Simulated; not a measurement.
**Energy of Al2O3 along a strain of the cell**

System: Al2O3 (R3m, 5 atoms in the cell).
Method: DFT PBEsol, scalar-relativistic, plane waves, PAW, PAW set soft_1, no spin polarisation.

The 8 runs differ only in the geometry, by a strain of the cell at fixed fractional positions. Against run 5, the strain is εxx = −0.89 η, εyy = −0.89 η and εzz = η. The structure derives from a Materials Project entry.

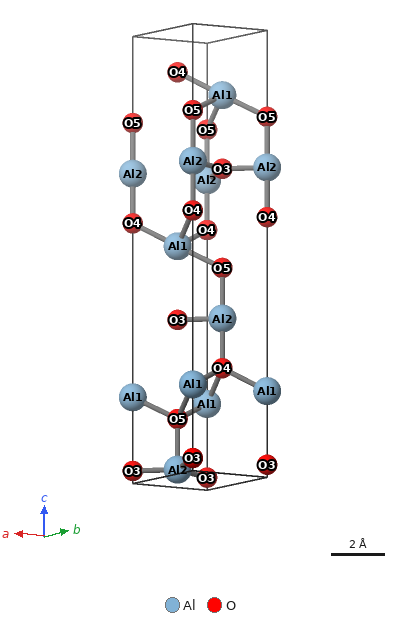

Figure 1. The structure of run 5 (ball-and-stick view of the cell 3 times as large as that of the calculation, set on its symmetry axes, seen at an oblique angle; atoms are numbered from 1 in the order of the input).

## Input of run 5
```yaml
crystal:
  lattice:
    - [1.5078782493, 0.8705739131, 5.889]
    - [-1.5078782493, 0.8705739131, 5.889]
    - [0.0, -1.7411478263, 5.889]
  atoms:
    - { symbol: Al, position: [0.8070662345, 0.8070662345, 0.8070662345] }
    - { symbol: Al, position: [0.3067220637, 0.3067220637, 0.3067220637] }
    - { symbol: O, position: [0.9717869623, 0.9717869623, 0.9717869623] }
    - { symbol: O, position: [0.4178883852, 0.4178883852, 0.4178883852] }
    - { symbol: O, position: [0.1935353343, 0.1935353343, 0.1935353343] }
basis:
  ecutwfc: 520.0
kpoints:
  mp_grid: { grid: [9, 9, 9] }
hamiltonian:
  xc: pbesol
  pseudopotentials: { kind: paw, paw: { folder: soft_1 } }
scf:
  occupations: { method: gaussian, width: 0.05 }
output:
  forces: true
  stress: true
  eigenvalues: true
```

Command:
```bash
dft run input.yaml --threads 1 --pin off --max-ram 2048MiB --backend cpu --events-out ev --progress --plain --runs-dir out
```

Run 6 differs from it as follows:
```diff
-    - [1.5078782493, 0.8705739131, 5.889]
-    - [-1.5078782493, 0.8705739131, 5.889]
-    - [0.0, -1.7411478263, 5.889]
+    - [1.4815, 0.8553444238, 6.0044666667]
+    - [-1.4815, 0.8553444238, 6.0044666667]
+    - [0.0, -1.7106888476, 6.0044666667]
```

## Results, with one run withheld

| run | strain parameter η (%) | free energy per atom, from the lowest run given (meV) | pressure (GPa) | gap on the mesh (eV) |
| --- | --- | --- | --- | --- |
| 1 | −7.8436 | 130.81 | −13.91 | 3.00 |
| 2 | −5.8824 | 73.51 | −12.66 | 3.23 |
| 3 | −3.9212 | 31.15 | −10.58 | 3.47 |
| 4 | −1.9600 | 5.78 | −7.62 | 3.72 |
| 5 | 0.0000 | 0.00 | −3.70 | 3.97 |
| 6 | 1.9602 | ? | ? | ? |
| 7 | 3.9213 | 59.99 | 7.44 | 4.44 |
| 8 | 5.8825 | 133.44 | 14.94 | 4.65 |

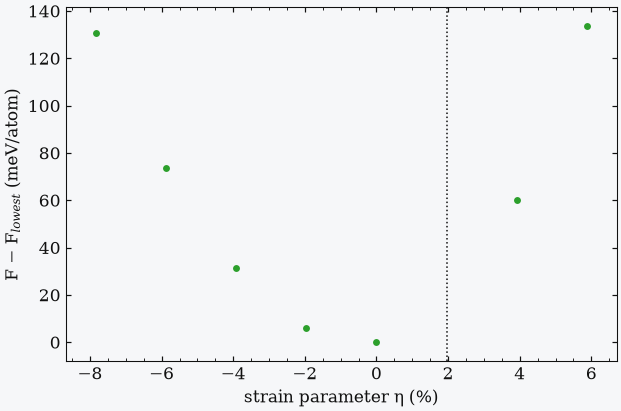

Figure 2. Free energy per atom of the runs given; the dotted line marks run 6.

Fit the runs given and predict run 6.

A cubic polynomial in the coordinate, fitted to the 7 runs given, misses them by at most 0.52 meV per atom. With x = η + 1.4005, it reads F = 1.6686 − 5.3147 x + 2.7162 x² + 0.067677 x³ (meV per atom). At run 6 it gives 17.05 meV per atom, and the run itself gives 16.87. The fit has its minimum at η = −0.4555 %. The gap on the mesh goes, without turning, from 3.00 eV in run 1 to 4.65 eV in run 8; run 6 has 4.21 eV. These are gaps of this functional on this mesh, which can miss the band edges; they aren't the measured gap.

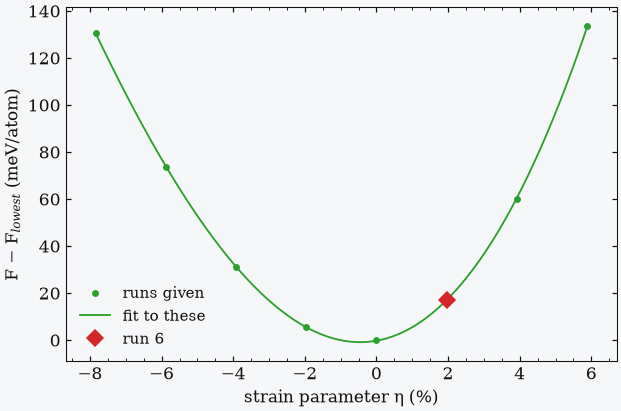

Figure 3. The fit and the withheld run.

## Output, shortened to warnings, some set-up lines, iterations and results (run 6)
```
Warning: [file] the record states the generating functional pbe (its physics header spells it `PBE`), which answers neither for hamiltonian.xc's functional nor for the pbesol family's — results may be inconsistent (PPs are generated against a specific XC)
Warning: [file] the record states the generating functional pbe (its physics header spells it `PBE`), which answers neither for hamiltonian.xc's functional nor for the pbesol family's — results may be inconsistent (PPs are generated against a specific XC)
Basis set: ecut = 520 eV, 1241 PW (Γ), FFT grids on a1−a3, a2−a3, a3, exchange–correlation on 48×48×96 points (8 copies of the dense FFT grid, shifted against one another)
Symmetry: 6 space group operations
k-points: 85 of 729 (time reversal used)
Initial density: superposition of atomic densities (chi_scale 0.1, normalization cell, long waves kept (reshape's long-wave potential 0.01 eV rms))
[...]
SCF iter   1: F=—  HF=-2740.773668 eV  |F-HF|=—  |Δ(HF+E_count)|=         —  Δρ=1.23e-1  dr2=6.74e0  ethr=3.10e-3  ⟨swp⟩=6.0  Hψ=8146  notcnv=0
SCF iter   2: F=—  HF=-2738.874444 eV  |F-HF|=—  |Δ(HF+E_count)|=    1.90e0  Δρ=3.34e-2  dr2=3.13e-1  ethr=3.10e-3  ⟨swp⟩=2.7  Hψ=3587  notcnv=0  defer=85
SCF iter   3: F=—  HF=-2738.814001 eV  |F-HF|=—  |Δ(HF+E_count)|=   6.04e-2  Δρ=1.28e-2  dr2=4.44e-2  ethr=1.30e-3  ⟨swp⟩=2.0  Hψ=1647  notcnv=0  defer=85
SCF iter   4: F=—  HF=-2738.810016 eV  |F-HF|=—  |Δ(HF+E_count)|=   3.98e-3  Δρ=9.16e-4  dr2=2.66e-4  ethr=1.85e-4  ⟨swp⟩=3.0  Hψ=2615  notcnv=0  defer=85
SCF iter   5: F=—  HF=-2738.809973 eV  |F-HF|=—  |Δ(HF+E_count)|=   4.28e-5  Δρ=2.80e-4  dr2=1.33e-5  ethr=1.11e-6  ⟨swp⟩=2.0  Hψ=2123  notcnv=0
SCF iter   6: F=—  HF=-2738.809962 eV  |F-HF|=—  |Δ(HF+E_count)|=   1.15e-5  Δρ=6.24e-5  dr2=1.18e-6  ethr=5.53e-8  ⟨swp⟩=2.0  Hψ=2120  notcnv=0
SCF iter   7: F=-2738.809962 eV  HF=-2738.809962 eV  |F-HF|=2.94e-8  |Δ(HF+E_count)|=   2.72e-7  Δρ=1.28e-5  dr2=4.45e-8  ethr=4.17e-10  ⟨swp⟩=3.1  Hψ=5927  notcnv=0
SCF 1 converged in 7 iterations: F = -2738.809962 eV  dr2 = 4.45e-8
SCF converged after 7 iterations
Free energy (F): -2738.809962 eV
Harris-Foulkes:  -2738.809962 eV  (|F-HF|=2.94e-8)
Internal energy: -2738.809962 eV  (E = F + TS)
E sigma→0 (E₀):  -2738.809962 eV
Fermi energy:    9.518470 eV
--- Per-component energies (eV) ---
  E_band       = 11.211270
  E_kinetic    = 565.535816
  E_local      = -1027.727637  (includes V_loc(G=0)·N_el)
  E_nonlocal   = 177.663125
  E_hartree    = 385.952161
  E_xc         = -291.397277
  E_vxc        = -336.869980  (∫ρ·V_xc dr)
  E_paw        = -1386.387149  (= ΣΔE_a)
  E_vpaw       = -139.288535  (= ΣTr[D̂ρ^β])
  E_aug_tail   = 0.000647  (compensation charges beyond the density's cutoff)
  E_ewald      = -1162.593791
  E_core_change = 0.144142  (= ΣΔE_core)
  E_smearing   = -0.000000  (= −TS)
  E_closure    = -0.000000  (closes the sum)
  Σ components = -2738.809962   (vs F -2738.809962, Δ=0.00e0)
--- Forces (eV/Å), atoms counted from 1 ---
  atom   1  Al    -0.00000000    -0.00000000    -0.17726347
  atom   2  Al     0.00000000     0.00000000     0.14812489
  atom   3  O     -0.00000000     0.00000000     0.00246120
  atom   4  O     -0.00000000    -0.00000000    -0.11115692
  atom   5  O      0.00000000     0.00000000     0.13783845
  max |Σ_I F_I| component: 4.15e-6 eV/Å
--- Stress (GPa, compression-positive) ---
        7.945672       0.000000       0.000000
        0.000000       7.945672       0.000000
        0.000000       0.000000     -12.063291
  P = ⅓ Tr σ = 1.2760 GPa (12.760 kbar)
```

The program warns: the PAW datasets were made with another functional.

Timing: 8 timed runs behind this (PBEsol single point; inputs of 5 atoms) took 3.5 to 4.1 s of wall time each (median 3.7 s), on one thread of Intel Xeon 6975P-C (Granite Rapids). The hosts were shared, so the times are rough. The program was a development build.
